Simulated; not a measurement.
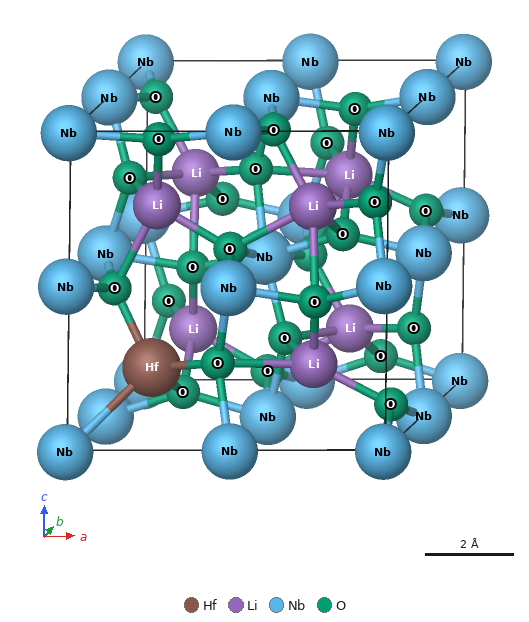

**Figure 1.** The structure as given in the input (ball-and-stick view of the cell of the calculation, seen slightly off an axis). An atom can appear more than once, as a periodic image.

Li7HfNb8O24: single-point calculation (part 1 of 2)

Li7HfNb8O24 (defect cell, 40 atoms in the cell), computed with DFT PBE, scalar-relativistic, plane waves, PAW, spin-polarised.

The structure derives from an entry of the Crystallography Open Database.

**Input**
```yaml
crystal:
  lattice:
    - [-5.1378, -2.96631, 4.499567]
    - [5.1378, -2.96631, 4.499567]
    - [0.0, 5.93262, 4.499567]
  atoms:
    - { symbol: Hf, position: [0.2117424002, 0.213239617, 0.2125550872], spin: 0.01 }
    - { symbol: Li, position: [0.7139439303, 0.7117270812, 0.223402531] }
    - { symbol: Li, position: [0.7101600291, 0.224100503, 0.7146777639] }
    - { symbol: Li, position: [0.2225971767, 0.7154087419, 0.7110636465] }
    - { symbol: Li, position: [0.7183518539, 0.2217753687, 0.2204162873] }
    - { symbol: Li, position: [0.2195878586, 0.719888459, 0.2210591768] }
    - { symbol: Li, position: [0.2202931487, 0.2210790396, 0.7191830275] }
    - { symbol: Li, position: [0.7054427545, 0.706962937, 0.7062183576] }
    - { symbol: Nb, position: [-0.0052993682, -0.0037747727, -0.0044841433], spin: 0.12 }
    - { symbol: Nb, position: [0.5089755, 0.5046830539, -0.0075098972], spin: 0.06 }
    - { symbol: Nb, position: [0.5031691542, -0.0067927022, 0.5097727885], spin: 0.06 }
    - { symbol: Nb, position: [-0.0082909867, 0.5104835172, 0.504001013], spin: 0.06 }
    - { symbol: Nb, position: [0.5131717735, -0.007189356, -0.0023541499], spin: 0.09 }
    - { symbol: Nb, position: [-0.0031468643, 0.5146783251, -0.0078764419], spin: 0.09 }
    - { symbol: Nb, position: [-0.0086936536, -0.0016270981, 0.5139924664], spin: 0.09 }
    - { symbol: Nb, position: [0.4957150294, 0.4972361442, 0.4965092748], spin: 0.02 }
    - { symbol: O, position: [0.5747796937, 0.4465827385, 0.2521933684] }
    - { symbol: O, position: [0.0850449145, 0.9569206316, 0.2571054597] }
    - { symbol: O, position: [0.0795421586, 0.4478540426, 0.7556021981] }
    - { symbol: O, position: [0.5820611901, 0.94060038, 0.7551282646] }
    - { symbol: O, position: [0.7547992908, 0.0810480471, 0.4471364524] }
    - { symbol: O, position: [0.251400582, 0.5763154015, 0.4458744544] }
    - { symbol: O, position: [0.2562870886, 0.0865427996, 0.9562011815] }
    - { symbol: O, position: [0.7543437948, 0.5835463594, 0.9398840095] }
    - { symbol: O, position: [0.9554120841, 0.2577898244, 0.0858565518] }
    - { symbol: O, position: [0.446319126, 0.756303801, 0.0803001028] }
    - { symbol: O, position: [0.4450679813, 0.2529123632, 0.5755588825] }
    - { symbol: O, position: [0.9390426258, 0.7558611991, 0.5828235852] }
    - { symbol: O, position: [0.2544417118, 0.4518918087, 0.0828043591] }
    - { symbol: O, position: [0.7580190246, 0.9403685322, 0.0859748229] }
    - { symbol: O, position: [0.7524305348, 0.4463666139, 0.5776704] }
    - { symbol: O, position: [0.2527077055, 0.9491703027, 0.578205499] }
    - { symbol: O, position: [0.4503974428, 0.0834986788, 0.2552120963] }
    - { symbol: O, position: [0.9476763167, 0.5788625381, 0.253515119] }
    - { symbol: O, position: [0.9388507901, 0.0867080209, 0.7588378162] }
    - { symbol: O, position: [0.4448428304, 0.578373952, 0.7532321692] }
    - { symbol: O, position: [0.0820274513, 0.255931731, 0.4512176233] }
    - { symbol: O, position: [0.5768573311, 0.7539493076, 0.4456238359] }
    - { symbol: O, position: [0.5773597083, 0.2542250078, 0.9484439572] }
    - { symbol: O, position: [0.0851679845, 0.7595375412, 0.9396903698] }
magnetization:
  spin_polarized: true
basis:
  ecutwfc: 420
  fft_grid_basis: typed
kpoints:
  mp_grid: { grid: [3, 3, 3] }
hamiltonian:
  xc: pbe
  pseudopotentials: { kind: paw }
scf:
  occupations: { method: gaussian, width: 0.05 }
  n_extra_bands: 15
output:
  forces: true
  stress: false
  eigenvalues: true
  bader: false
  write_density: false
  volumetric_format: npy
  populations: true
  band_densities:
    - { e_range: [-0.25, 0.25] }
    - { e_range: [-1.2, 0.0] }
    - { e_range: [0.0, 1.2] }
    - { e_range: [2.56, 2.87] }
  dos:
    e_range: [-30, 8]
    de: 0.02
    method: { smearing: { sigma: 0.03, scheme: gaussian } }
    projected: { site_lists: { Hf: [Hf], Li: [Li], Nb: [Nb], O: [O] } }
checkpoint:
  read: start.run
  write: ck
  compress: false
  write_wavefunctions: false
  write_every: 100000
```

Hardware: 4 threads of Arm Neoverse V2, 24 GiB of memory available, shared host.

Launched with:
```bash
dft run input.yaml --threads 4 --pin off --max-ram 10240MiB --backend cpu --events-out ev --progress --plain --runs-dir out
```

**What the program printed**
```
Warning: the band count 163 (scf.n_extra_bands) hosts the net moment |M| = 0.6000 μB (N_el = 295) but caps the reachable moment at 2·n_bands − N_el = 31.0000 μB, below the 188 bands that the automatic rule leaves for it — a moment growing past the seed, or the majority channel's smearing tail, pins there with fewer empty majority states than that count leaves; raise or omit scf.n_extra_bands unless the cap is intended
Warning: checkpoint.read: spin seed differs: saved 1842238b4853…, current 8e8e599a3042…; the loaded state replaces the seed-built initial guess (but the starting_ns of a DFT+U solve that opens without the state's occupation matrices), so the run may converge into the producing seed's basin, or, where the symmetry group that follows from this deck's starting moments and starting_ns does not hold the saved magnetisation, lose that magnetisation at its first build. Where atoms have moved since the state was saved, this difference can also decide whether moments are moved with them. A self-consistent run of this deck without the state starts from its starting moments and, under a DFT+U term, its starting_ns
scf.n_extra_bands = 15 over 148 filled bands (N_el = 295.0): the run solves 163 bands
Engine: dft, aarch64-unknown-linux-gnu
Pseudopotentials: kind: paw
Pseudopotential: Hf, paw, valence charge 26, recommended cutoff 420 eV (normal), Hf.paw
Pseudopotential: Li, paw, valence charge 3, recommended cutoff 420 eV (normal), Li.paw
Pseudopotential: Nb, paw, valence charge 13, recommended cutoff 420 eV (normal), Nb.paw
Pseudopotential: O, paw, valence charge 6, recommended cutoff 420 eV (normal), O.paw
Functional definition: PBE
  parameter kappa = 0.804
  parameter beta = 0.06672455060314922
  exchange = pbe_x(kappa = kappa, mu = beta*pi^2/3)
  correlation = pbe_c(beta = beta)
Crystal: 40 atoms, lattice volume = 411.449 Å³
Basis set: ecut = 420 eV, 8037 PW (Γ), exchange–correlation on 100×100×100 points (8 copies of the dense FFT grid, shifted against one another)
Bands: 163, of which v1, the nominal top of the filled ones, is band 148 counted from 1 (147 counted from 0)
Symmetry: 1 space group operations
Space group: P1 (ITA 1), of the structure as read, at distance tolerance 7.4e-5 Å
Magnetic group: BNS 1.1 (UNI 1), of the structure as read, at distance tolerance 7.4e-5 Å
k-points: 14 of 27 (time reversal used)
Non-local potential: Hf, projectors of the file, l = 0: 3, l = 1: 2, l = 2: 2, l = 3: 3
Non-local potential: Li, projectors of the file, l = 0: 3, l = 1: 2, l = 2: 1
Non-local potential: Nb, projectors of the file, l = 0: 3, l = 1: 2, l = 2: 2, l = 3: 1
Non-local potential: O, projectors of the file, l = 0: 2, l = 1: 2, l = 2: 1
PAW form: soft (Blöchl's): semilocal exchange-correlation on the pseudo side does not see the compensation charge
PAW one-centre angular grid: Hf, 590 points (default); XC on 64 Gauss nodes
PAW one-centre angular grid: Li, 110 points (default); XC on 64 Gauss nodes
PAW one-centre angular grid: Nb, 590 points (default); XC on 64 Gauss nodes
PAW one-centre angular grid: O, 110 points (default); XC on 64 Gauss nodes
Initial density: read from a saved state, or passed on in memory by an earlier SCF of this step, an earlier step, the calling program or the single point that the run made first
Stability of the state it starts from, as read at its close in the collinear treatment: not read negative (Ritz values of 1 − χ₀K, real part plus size of imaginary part, from 0.81 to 0.83, by its mixing steps under no symmetry); its run was given moments
Starting moments: Σ|m| = 0.6 μB on 9 of 40 sites; this step starts from the density that it was given
Initial wavefunctions: pseudopotential atomic-orbital guess
Functional: x = pbe(κ = 0.804, μ = 0.2195149727645171), c = pbe(β = 0.06672455060314922)
iter 1 solved again at ethr=5.80e-8 eV; its pass at ethr=3.10e-3 eV (dr2=1.71e-4 eV) is discarded
SCF iter   1: F=—  HF=-67233.055668 eV  |F-HF|=—  |Δ(HF+E_count)|=         —  Δρ=7.71e-7 (↑7.71e-7 ↓6.63e-7)  dr2=1.47e-8  dr2_m=1.10e-10  M=1.304 μB ∫|m|=1.402 μB  β_m=0.30  ethr=5.80e-8  ⟨swp⟩=3.9  Hψ=30111  notcnv=0
eigensolver tolerance schedule: the retry pair's looser diagonalisation over-reported the residual by 11642.05 of it (diagonalisation noise at 0.28 of the residual, at the tolerance the schedule requests for it); recorded, not acted on — ethr = c·dr2/N_el stays at c = 1.0e-1
preconditioner: auto → Resta (q_TF=auto, 2.581 Å⁻¹)  ε∞=7.8  [insulator: Δε(μ)=0.058 eV  Ē_g=10.175 eV  σ=0.050 eV  W_gap=0.52  n_scr=110 (ndim 8)  ℏωp=26.5 eV  f_vac=0.017  D(μ)=9.91/eV (n_scr^D=74)  ε∞_Penn≈7.8]
spin=Collinear: Resta preconditioning applied to the charge; magnetization (m = ρ↑ − ρ↓) channel mixes plain (no charge-response kernel on spin).
SCF iter   2: F=—  HF=-67233.053987 eV  |F-HF|=—  |Δ(HF+E_count)|=   1.68e-3  Δρ=3.77e-7 (↑3.77e-7 ↓3.22e-7)  dr2=2.60e-9  dr2_m=4.26e-11  M=1.304 μB ∫|m|=1.402 μB  β_m=0.38  ethr=4.98e-12  ⟨swp⟩=6.4  Hψ=17171  notcnv=0
SCF iter   3: F=-67233.053987 eV  HF=-67233.053987 eV  |F-HF|=4.95e-10  |Δ(HF+E_count)|=  4.37e-10  Δρ=2.28e-7 (↑2.13e-7 ↓2.28e-7)  dr2=7.90e-10  dr2_m=2.10e-11  M=1.304 μB ∫|m|=1.402 μB  ethr=1.00e-12  ⟨swp⟩=1.0  Hψ=11316  notcnv=0
SCF 1 converged in 3 iterations: F = -67233.053987 eV  dr2 = 7.90e-10
  greatest PAW one-centre occupation: 1.000 electrons in one spin orbital (limit 2), on the Li atom at site 7 (counted from 0), in its partial waves of l = 0
NSCF: frozen V_eff on 14 k-points
SCF converged after 3 iterations
Magnetization: 1.3041 μB (148.1521 up, 146.8479 down)
Absolute magnetization: 1.4046 μB (∫|ρ↑−ρ↓|, with the PAW one-centre terms)
Spin contamination: 0.0099 ħ² per cell (⟨S²⟩ above its minimum at these occupations)
Per-site moments (μB) at R_I (Å): [(0.014786466204962241, 0.8303978314740567), (5.110198133216319e-5, 0.7973423195388929), (5.131961181631571e-5, 0.7973675569132906), (5.125979818474166e-5, 0.7972994043047353), (0.0001378937218327998, 0.8086991400147958), (0.0001380321281712277, 0.8087355508280314), (0.00013780595988814362, 0.8087188661206726), (4.484874185271646e-5, 0.8123245466977131), (0.12004049812900704, 0.7894047681510971), (0.055090465456810275, 0.7897740858182855), (0.05520122136890631, 0.7897863687063427), (0.05522305980055858, 0.789803921799098), (0.09155976596927815, 0.7864143719094424), (0.09159956578998757, 0.7863977024675999), (0.0915797889873086, 0.7863978281135247), (0.016073486025558636, 0.7977537421245275), (-0.00039306916352588756, 0.7977595494778378), (0.004337228402406016, 0.8292456751067139), (0.00014791853250935234, 0.7912134982306267), (-0.002361714244686228, 0.7864143719094424), (0.000146627323634707, 0.7911901054441043), (-0.0003970871985573224, 0.7977537421245275), (0.004331453649531084, 0.8291749487581095), (-0.002367918224172197, 0.7863977024675999), (0.00433904818028248, 0.8293281874835184), (0.0001527447283404231, 0.7911695158946492), (-0.00039761982020235936, 0.7977662135805841), (-0.0023733337114783186, 0.7863978281135247), (0.003147751197828459, 0.8304261443479872), (-0.00013268055644069502, 0.7894047681510971), (-0.000895129218596741, 0.789803921799098), (-0.002043946993416895, 0.8037683153197999), (0.003154077407258696, 0.8303978314740567), (-0.002047294663835942, 0.8038029306486741), (-0.00013108565305961262, 0.7894113822653693), (-0.0008894831402529007, 0.7897740858182855), (0.0031563386498764056, 0.8304025124194574), (-0.0008943090450938599, 0.7897863687063427), (-0.0020423027027090873, 0.8037331109566581), (-0.00013100146975454768, 0.7894061078542484)]
Free energy (F): -67233.053987 eV
Harris-Foulkes:  -67233.053987 eV  (|F-HF|=4.95e-10)
Internal energy: -67233.041602 eV  (E = F + TS)
E sigma→0 (E₀):  -67233.047795 eV
Entropy (-TS):   -0.012385 eV (-0.310 meV/atom)
Fermi energy:    12.391423 eV
--- Per-component energies (eV) ---
  E_band       = -1802.464347
  E_kinetic    = 7987.411998
  E_local      = -23763.453054  (includes V_loc(G=0)·N_el)
  E_nonlocal   = 601.206101
  E_hartree    = 9050.131570
  E_xc         = -3570.322623
  E_vxc        = -4352.081809  (∫ρ·V_xc dr)
  E_paw        = -35450.109658  (= ΣΔE_a)
  E_vpaw       = -375.872010  (= ΣTr[D̂ρ^β])
  E_aug_tail   = 0.059610  (compensation charges beyond the density's cutoff)
  E_ewald      = -22087.965546
  E_smearing   = -0.012385  (= −TS)
  E_closure    = 0.000000  (closes the sum)
  Σ components = -67233.053987   (vs F -67233.053987, Δ=0.00e0)
```

Time and hardware: the run behind this (40 atoms in its input, 3 SCF iterations) took 3 min (wall time) on 4 threads of Arm Neoverse V2. The machine was shared with other jobs. The program was a development build.
